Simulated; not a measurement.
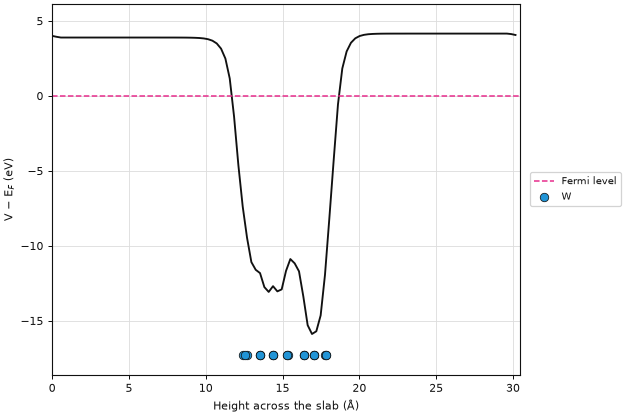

Plane-averaged electrostatic potential energy of an electron across the slab; circles at the bottom mark the heights of the atoms. System: W (slab), 21 atoms in the cell. Level of theory: DFT PBE, scalar-relativistic, plane waves, PAW, no spin polarisation, 6×6×1 k mesh, 420 eV cutoff, Gaussian smearing of 0.1 eV.

The work function is 4.15 eV at the right face and 3.88 eV at the left. The vacuum levels differ by 0.26 eV, so the slab carries a dipole along its normal. The outermost atoms are 5.4 Å apart, which leaves 25.0 Å of vacuum in a cell 30.4 Å high.

The atoms aren't at rest in this cell (largest force 2.8 eV/Å), so the relaxed material can differ. Spin-orbit coupling is left out, which matters for W.

Run time: the PBE single point behind this (21 atoms in its input) needed 34 s of wall time on 8 threads of Intel Xeon 6975P-C (Granite Rapids), with a peak memory of 8 GiB. The host was shared, so the time is rough. The program was a development build.
